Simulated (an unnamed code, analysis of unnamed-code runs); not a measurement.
# V_Br in LiBr (Fm-3m), charge 0

Aim: the structure, spin and electronic states of V_Br in LiBr (Fm-3m) with charge 0. The model is a cell of 54 host atoms with 1 Br taken out.

Method: plane-wave PAW DFT, LDA; relaxation and single points of a defect supercell, in the unnamed code.

## (1) The starting structure

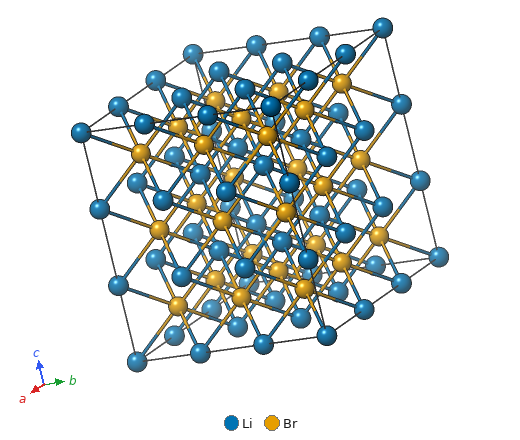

The cell as given, slightly off an axis (lithium blue, bromine orange). Bonds to atoms that aren't drawn are left out. Some periodic images of atoms are drawn too.

The cell holds 53 atoms: 27 Li and 26 Br. Its edges and angles: a = 11.265 Å, b = 11.265 Å, c = 11.265 Å, α = 60.0°, β = 60.0°, γ = 60.0°. It derives from LiBr (space group Fm-3m). Nearest the centre at fractional (0.500, 0.500, 0.500): Li28 at 2.66 Å, Li32 at 2.66 Å, Li44 at 2.66 Å, Li34 at 2.66 Å, Li50 at 2.66 Å, Li46 at 2.66 Å, Br12 at 3.75 Å, Br16 at 3.75 Å.

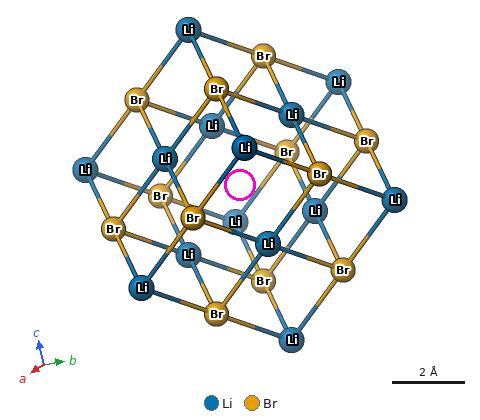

The atoms within 5 Å of the centre. A ring marks the centre wherever it is empty.

Structure file:

```xyz
53
Lattice="0.0000 7.9654 7.9654 7.9654 0.0000 7.9654 7.9654 7.9654 0.0000" Properties=species:S:1:pos:R:3 pbc="T T T"
Li    0.0000    0.0000    0.0000
Br    2.6551    2.6551    2.6551
Li    2.6551    2.6551    0.0000
Br    5.3103    5.3103    2.6551
Li    5.3103    5.3103    0.0000
Br    7.9654    7.9654    2.6551
Li    2.6551    0.0000    2.6551
Br    5.3103    2.6551    5.3103
Li    5.3103    2.6551    2.6551
Br    7.9654    5.3103    5.3103
Li    7.9654    5.3103    2.6551
Br   10.6205    7.9654    5.3103
Li    5.3103    0.0000    5.3103
Br    7.9654    2.6551    7.9654
Li    7.9654    2.6551    5.3103
Br   10.6205    5.3103    7.9654
Li   10.6205    5.3103    5.3103
Br   13.2757    7.9654    7.9654
Li    0.0000    2.6551    2.6551
Br    2.6551    5.3103    5.3103
Li    2.6551    5.3103    2.6551
Br    5.3103    7.9654    5.3103
Li    5.3103    7.9654    2.6551
Br    7.9654   10.6205    5.3103
Li    2.6551    2.6551    5.3103
Br    5.3103    5.3103    7.9654
Li    5.3103    5.3103    5.3103
Li    7.9654    7.9654    5.3103
Br   10.6205   10.6205    7.9654
Li    5.3103    2.6551    7.9654
Br    7.9654    5.3103   10.6205
Li    7.9654    5.3103    7.9654
Br   10.6205    7.9654   10.6205
Li   10.6205    7.9654    7.9654
Br   13.2757   10.6205   10.6205
Li    0.0000    5.3103    5.3103
Br    2.6551    7.9654    7.9654
Li    2.6551    7.9654    5.3103
Br    5.3103   10.6205    7.9654
Li    5.3103   10.6205    5.3103
Br    7.9654   13.2757    7.9654
Li    2.6551    5.3103    7.9654
Br    5.3103    7.9654   10.6205
Li    5.3103    7.9654    7.9654
Br    7.9654   10.6205   10.6205
Li    7.9654   10.6205    7.9654
Br   10.6205   13.2757   10.6205
Li    5.3103    5.3103   10.6205
Br    7.9654    7.9654   13.2757
Li    7.9654    7.9654   10.6205
Br   10.6205   10.6205   13.2757
Li   10.6205   10.6205   10.6205
Br   13.2757   13.2757   13.2757
```

Screening for the image-charge correction: ε∞ = 3.56, ε0 = 12.63, from a response run on this crystal (DFPT, PBEsol) at that run's own cell.

The cell's shortest repeat is 11.3 Å.

The total moment is held at 1 μB.

## (2) Relaxation, LDA

Each atom starts 0.05 Å or so off its site in a random direction: a symmetric start keeps its symmetry, and would miss off-centre moves and Jahn–Teller distortions. Forces are taken at the zone centre alone. The electron count is odd, so at least one spin is unpaired; this run locks the moment at 1 μB.

q0_M1.relax_smeared/input.yaml

```yaml
crystal:
  lattice:
    - [0.0, 2.65513697, 2.65513697]
    - [2.65513697, 0.0, 2.65513697]
    - [2.65513697, 2.65513697, 0.0]
  atoms:
    - { symbol: Li, position: [0.0, 0.0, 0.0] }
    - { symbol: Br, position: [0.5, 0.5, 0.5] }
  supercell: [3, 3, 3]
  defects: [{ vacancy: 27 }]
basis:
  ecutwfc: 420
  xc_grid: 2
hamiltonian:
  xc: lda
kpoints:
  mp_grid: { grid: [1, 1, 1] }
magnetization:
  spin_polarized: true
  initial_magnetization: 1
  spin_locking: { lock_magnetization: hard }
scf:
  occupations: { method: fermi_dirac, width: 0.01 }
  max_iter: 80
output:
  forces: true
  charged_corrections: { epsilon: 3.56, static_epsilon: 12.63 }
relax:
  f_tol: 0.01
  max_steps: 80
  random_displacement: { amplitude: 0.05, seed: 7 }
checkpoint:
  write: "../q0_M1.relax_smeared.run"
  compress: false
  write_wavefunctions: true
  write_every: 100000
```

Command:

```
$ dft run input.yaml --threads 4 --pin off --max-ram 7536MiB --backend cpu --events-out ev --progress --plain --runs-dir out
```

Numbers of over 12 decimals in the logs are rounded to 6 here.

Output:

```text
[... repeated set-up lines and file paths are left out, and long positions are rounded to six places ...]
Engine: dft, aarch64-unknown-linux-gnu
Pseudopotentials: kind: paw
Pseudopotential: Li, paw, valence charge 3, recommended cutoff 420 eV (normal), Li.paw
Pseudopotential: Br, paw, valence charge 7, recommended cutoff 420 eV (normal), Br.paw
Functional definition: SPW92
  exchange = slater_x
  correlation = pw_c
Crystal: 53 atoms, lattice volume = 1010.775 Å³
Basis set: ecut = 420 eV, 19795 PW (Γ), exchange–correlation on 160×160×160 points (8 copies of the dense FFT grid, shifted against one another)
Bands: 185, of which v1, the nominal top of the filled ones, is band 132 counted from 1 (131 counted from 0)
Symmetry: 1 space group operations
k-points: 1
Non-local potential: Li, projectors of the file, l = 0: 3, l = 1: 2, l = 2: 1
Non-local potential: Br, projectors of the file, l = 0: 2, l = 1: 2, l = 2: 2
PAW form: soft (Blöchl's): semilocal exchange-correlation on the pseudo side does not see the compensation charge
PAW frozen core: Br, regenerated for the run's functional, and the local potential with it (the file was generated under x = pbe(κ = 0.804, μ = 0.219515), c = pbe(β = 0.066725))
PAW one-centre angular grid: Li, 110 points (default); XC on 64 Gauss nodes
PAW one-centre angular grid: Br, 110 points (default); XC on 64 Gauss nodes
Initial density: superposition of atomic densities (chi_scale 0.1, normalization cell, long waves kept (reshape's long-wave potential 0.15 eV rms))
Starting moments: Σ|m| = 1 μB on 53 of 53 sites
Initial wavefunctions: pseudopotential atomic-orbital guess
Functional: x = slater, c = lda
iter 1 solved again at ethr=1.69e-3 eV; its pass at ethr=3.10e-3 eV (dr2=4.45e0 eV) is discarded
SCF iter   1: F=—  HF=-75565.080093 eV  |F-HF|=—  |Δ(HF+E_count)|=         —  Δρ=1.19e-2 (↑9.56e-3 ↓1.19e-2)  dr2=4.47e0  dr2_m=4.30e-2  M=1.000 μB ∫|m|=1.006 μB  β_m=0.30  ethr=1.69e-3  ⟨swp⟩=9.0  Hψ=2926  notcnv=0  defer=4
preconditioner: auto → Resta (q_TF=auto, 2.180 Å⁻¹)  ε∞=3.2  [insulator: Δε(μ)=2.076 eV  Ē_g=11.476 eV  σ=0.010 eV  W_gap=1.00  n_scr=168 (ndim 8)  ℏωp=16.9 eV  f_vac=0.000  D(μ)=0.00/eV (n_scr^D=0)  ε∞_Penn≈3.2]
spin=Collinear: Resta preconditioning applied to the charge; magnetization (m = ρ↑ − ρ↓) channel mixes plain (no charge-response kernel on spin).
SCF iter   2: F=—  HF=-75564.545204 eV  |F-HF|=—  |Δ(HF+E_count)|=   5.35e-1  Δρ=8.75e-3 (↑7.13e-3 ↓8.75e-3)  dr2=2.48e0  dr2_m=2.21e-2  M=1.000 μB ∫|m|=1.007 μB  β_m=0.65  ethr=1.69e-3  ⟨swp⟩=2.0  Hψ=428  notcnv=0  defer=38
SCF iter   3: F=—  HF=-75563.803652 eV  |F-HF|=—  |Δ(HF+E_count)|=   7.42e-1  Δρ=8.08e-4 (↑7.83e-4 ↓8.08e-4)  dr2=3.41e-2  dr2_m=5.34e-5  M=1.000 μB ∫|m|=1.033 μB  β_m=0.82  ethr=9.43e-4  ⟨swp⟩=2.5  Hψ=463  notcnv=0  defer=74
SCF iter   4: F=—  HF=-75563.808382 eV  |F-HF|=—  |Δ(HF+E_count)|=   4.73e-3  Δρ=1.94e-4 (↑1.92e-4 ↓1.94e-4)  dr2=1.83e-3  dr2_m=4.60e-6  M=1.000 μB ∫|m|=1.033 μB  β_m=0.83  ethr=1.30e-5  ⟨swp⟩=3.5  Hψ=655  notcnv=0  defer=90
SCF iter   5: F=—  HF=-75563.810335 eV  |F-HF|=—  |Δ(HF+E_count)|=   1.95e-3  Δρ=6.29e-5 (↑5.28e-5 ↓6.29e-5)  dr2=1.39e-4  dr2_m=1.41e-6  M=1.000 μB ∫|m|=1.032 μB  β_m=0.91  ethr=6.96e-7  ⟨swp⟩=2.5  Hψ=493  notcnv=0  defer=90
SCF iter   6: F=—  HF=-75563.810438 eV  |F-HF|=—  |Δ(HF+E_count)|=   1.04e-4  Δρ=7.65e-6 (↑6.90e-6 ↓7.65e-6)  dr2=4.76e-6  dr2_m=1.78e-8  M=1.000 μB ∫|m|=1.032 μB  β_m=0.96  ethr=5.30e-8  ⟨swp⟩=2.0  Hψ=483  notcnv=0  defer=90
SCF iter   7: F=-75563.810439 eV  HF=-75563.810439 eV  |F-HF|=3.28e-7  |Δ(HF+E_count)|=   7.20e-7  Δρ=2.06e-6 (↑2.00e-6 ↓2.06e-6)  dr2=5.35e-7  dr2_m=2.62e-10  M=1.000 μB ∫|m|=1.032 μB  ethr=9.51e-10  ⟨swp⟩=4.5  Hψ=1062  notcnv=0
SCF 1 converged in 7 iterations: F = -75563.810439 eV  dr2 = 5.35e-7
  greatest PAW one-centre occupation: 1.000 electrons in one spin orbital (limit 2), on the Li atom at site 2 (counted from 0), in its partial waves of l = 0
relax step   1: F+E_penalty+E_count = -75563.81043876 eV  Δ(F+E_penalty+E_count) = +0.000e0 eV  max|allowed force component| = 1.934e-1 eV/Å  Δτ_max = 0.0000 Å  (7 SCF iters, dr2 threshold 2.50e-6 eV, accepted)
[... the SCF cycles and remarks between the steps are left out from here to the last step ...]
relax step   2: F+E_penalty+E_count = -75563.83435777 eV  Δ(F+E_penalty+E_count) = -2.392e-2 eV  max|allowed force component| = 2.191e-1 eV/Å  Δτ_max = 0.1268 Å  (6 SCF iters, dr2 threshold 2.34e-6 eV, accepted)
relax step   3: F+E_penalty+E_count = -75563.95255037 eV  Δ(F+E_penalty+E_count) = -1.182e-1 eV  max|allowed force component| = 6.717e-3 eV/Å  Δτ_max = 0.0715 Å  (5 SCF iters, dr2 threshold 3.00e-6 eV, accepted)
iter 1 solved again at ethr=3.88e-10 eV; its pass at ethr=3.10e-3 eV (dr2=1.02e-6 eV) is discarded
SCF iter   1: F=—  HF=-75563.952550 eV  |F-HF|=—  |Δ(HF+E_count)|=         —  Δρ=5.42e-6 (↑5.42e-6 ↓5.37e-6)  dr2=1.02e-6  dr2_m=2.95e-9  M=1.000 μB ∫|m|=1.033 μB  β_m=0.30  ethr=3.88e-10  ⟨swp⟩=1.0  Hψ=1028  notcnv=0  defer=90
SCF iter   2: F=—  HF=-75563.952550 eV  |F-HF|=—  |Δ(HF+E_count)|=   9.37e-8  Δρ=4.08e-6 (↑4.08e-6 ↓4.05e-6)  dr2=6.18e-7  dr2_m=1.65e-9  M=1.000 μB ∫|m|=1.033 μB  β_m=0.65  ethr=3.88e-10  ⟨swp⟩=1.0  Hψ=280  notcnv=0  defer=90
SCF iter   3: F=-75563.952550 eV  HF=-75563.952551 eV  |F-HF|=4.82e-9  |Δ(HF+E_count)|=   1.28e-7  Δρ=3.84e-7 (↑3.83e-7 ↓3.84e-7)  dr2=1.17e-8  dr2_m=1.03e-11  M=1.000 μB ∫|m|=1.033 μB  ethr=3.80e-11  ⟨swp⟩=2.0  Hψ=1047  notcnv=0
SCF 4 converged in 3 iterations: F = -75563.952550 eV  dr2 = 1.17e-8
relax step   4: F+E_penalty+E_count = -75563.95255050 eV  Δ(F+E_penalty+E_count) = -1.245e-7 eV  max|allowed force component| = 6.724e-3 eV/Å  Δτ_max = 0.0000 Å  (3 SCF iters, accepted)
NSCF: frozen V_eff on 1 k-points
the band table was solved once a step of the walk had ended and its energy, with any forces and stress, was formed, with the checks that follow a solve (2080 applications of the Hamiltonian). They found nothing against the state; [...]
SCF converged after 3 iterations
Magnetization: 1.0000 μB (132.0000 up, 131.0000 down)
Absolute magnetization: 1.0352 μB (∫|ρ↑−ρ↓|, with the PAW one-centre terms)
Spin contamination: 0.0010 ħ² per cell (⟨S²⟩ above its minimum at these occupations)
Per-site moments (μB) at R_I (Å): [(0.000237179, 1.093720), (0.000240497, 1.094581), (0.00249302, 1.094710), [... 50 left out ...]
Free energy (F): -75563.952550 eV
Harris-Foulkes:  -75563.952551 eV  (|F-HF|=4.82e-9)
Internal energy: -75563.952550 eV  (E = F + TS)
E sigma→0 (E₀):  -75563.952550 eV
Fermi energy:    6.269583 (↑ 6.866028, ↓ 4.575865) eV
--- Per-component energies (eV) ---
  E_band       = -2595.079676
  E_kinetic    = 4121.171417
  E_local      = -8135.620093  (includes V_loc(G=0)·N_el)
  E_nonlocal   = 981.218553
  E_hartree    = 2104.383973
  E_xc         = -7115.933344
  E_vxc        = -3146.503282  (∫ρ·V_xc dr)
  E_paw        = -56676.081046  (= ΣΔE_a)
  E_vpaw       = -624.114230  (= ΣTr[D̂ρ^β])
  E_aug_tail   = -0.000096  (compensation charges beyond the density's cutoff)
  E_ewald      = -10848.461207
  E_core_change = 5.369294  (= ΣΔE_core)
  E_smearing   = -0.000000  (= −TS)
  E_closure    = -0.000000  (closes the sum)
  Σ components = -75563.952550   (vs F -75563.952550, Δ=0.00e0)
--- Forces (eV/Å), atoms counted from 1 ---
  atom   1  Li     0.00030854     0.00156573     0.00565553
  atom   2  Br     0.00043841    -0.00116047    -0.00052476
  [... 9 atoms left out ...]
  atom  12  Br    -0.00101255    -0.00298810    -0.00202339
  [... 3 atoms left out ...]
  atom  16  Br     0.00165802    -0.00333751     0.00011744
  [... 11 atoms left out ...]
  atom  28  Li     0.00343594    -0.00049562     0.00358562
  atom  29  Br     0.00318441    -0.00014294     0.00271052
  [... 1 atom left out ...]
  atom  31  Br    -0.00144645    -0.00088291    -0.00032239
  atom  32  Li     0.00067792     0.00179574    -0.00349290
  [... 1 atom left out ...]
  atom  34  Li    -0.00347662    -0.00085357    -0.00213645
  [... 9 atoms left out ...]
  atom  44  Li     0.00060926     0.00055816    -0.00277613
  [... 1 atom left out ...]
  atom  46  Li    -0.00112942     0.00117339    -0.00244572
  [... 3 atoms left out ...]
  atom  50  Li    -0.00010071    -0.00040146     0.00255460
  [... 3 atoms left out ...]
  max |Σ_I F_I| component: 1.01e-5 eV/Å
--- Band table (eV) ---
  k-point 0 ↑: bands = ["-40.7167", "-40.7150", "-40.7146", "-40.7140", [... 177 left out ...] "11.2922", "11.2935", "11.3764", "12.1019"]
  k-point 0 ↓: bands = ["-40.7163", "-40.7148", "-40.7145", "-40.7139", [... 177 left out ...] "11.3465", "11.3478", "11.5902", "12.1065"]
--- Relaxed structure (4 steps of the walk, 4 accepted, 0 SCFs on fresh bases) ---
  F+E_penalty+E_count = -75563.95255050 eV   max|allowed force component| = 6.724e-3 eV/Å
  atoms:
    - { symbol: Li, position: [-0.001310, 0.000208, 0.000199] }
    - { symbol: Br, position: [0.166029, 0.166900, 0.166746] }
    [... 9 atoms left out ...]
    - { symbol: Br, position: [0.167694, 0.500397, 0.831747] }
    [... 3 atoms left out ...]
    - { symbol: Br, position: [0.167584, 0.832223, 0.500176] }
    [... 11 atoms left out ...]
    - { symbol: Li, position: [0.332105, 0.333273, 0.666971] }
    - { symbol: Br, position: [0.499223, 0.500283, 0.831559] }
    [... 1 atom left out ...]
    - { symbol: Br, position: [0.499104, 0.832323, 0.168514] }
    - { symbol: Li, position: [0.332259, 0.667865, 0.333021] }
    [... 1 atom left out ...]
    - { symbol: Li, position: [0.332116, 0.667629, 0.667034] }
    [... 9 atoms left out ...]
    - { symbol: Li, position: [0.666480, 0.333719, 0.333021] }
    [... 1 atom left out ...]
    - { symbol: Li, position: [0.665891, 0.333917, 0.666421] }
    [... 3 atoms left out ...]
    - { symbol: Li, position: [0.665657, 0.666839, 0.333487] }
    [... 3 atoms left out ...]
```

It took 30 s on 4 threads of Arm Neoverse V1, shared host; peak memory 1.4 GiB.

The steps of the relaxation:

```
step  energy less that of the first step (eV)  largest force component (eV/Å)
   1                                   0.0000                          0.1934
   2                                  -0.0239                          0.2191
   3                                  -0.1421                          0.0067
   4                                  -0.1421                          0.0067
```

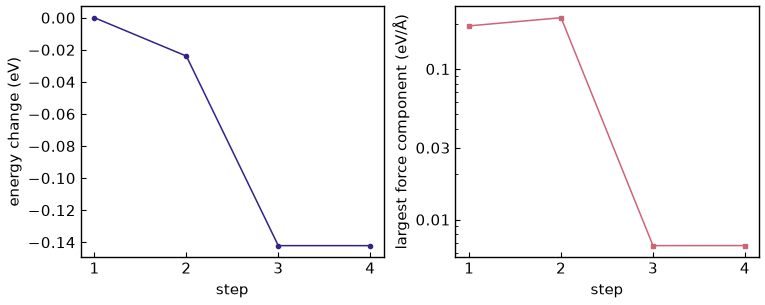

Energy and largest force along the relaxation.

The atoms that moved most (Å, from the sites as typed, ahead of the random displacement, the mean shift of all atoms taken out):

```
atom      dx      dy      dz  length
Br33  -0.017   0.000  -0.015   0.022
Br29  -0.016  -0.015  -0.002   0.022
Br45  -0.003  -0.015  -0.014   0.021
Br24  -0.002  -0.015   0.013   0.020
Br22   0.012   0.002   0.016   0.020
Br10   0.002   0.012   0.015   0.020
Br12  -0.014   0.001   0.014   0.020
Br26   0.013   0.014   0.000   0.019
```

The largest force component ends at 0.0067 eV/Å, within the tolerance of 0.01 eV/Å. The energy fell by 0.14 eV, counted from the randomly displaced start.

The atoms nearest to the centre after the run:

```
atom  distance (Å)
Li46         2.647
Li50         2.648
Li44         2.655
Li28         2.665
Li34         2.666
Li32         2.666
Br45         3.729
Br39         3.731
Br29         3.732
Br24         3.732
Br43         3.733
Br22         3.733
Br33         3.734
Br26         3.736
Br31         3.739
Br12         3.740
```

(Continued in part 2 of 2.)

[Logs are printed without paths, hosts, clocks, repeated set-up lines and the standing remarks that a program may print on its own settings, such as how far it seeks lower states.]

[Hosts, paths, dates, database ids (printed as entryN), source tags and the programs' standing remarks are cut or masked in the printed files.]

[A defect's name tells the site on which it was built; relaxed atoms can leave that site.]

[For some hosts the program warned that the k-mesh of the response run may be too coarse for force constants and the static dielectric constant; such warnings are not shown here.]
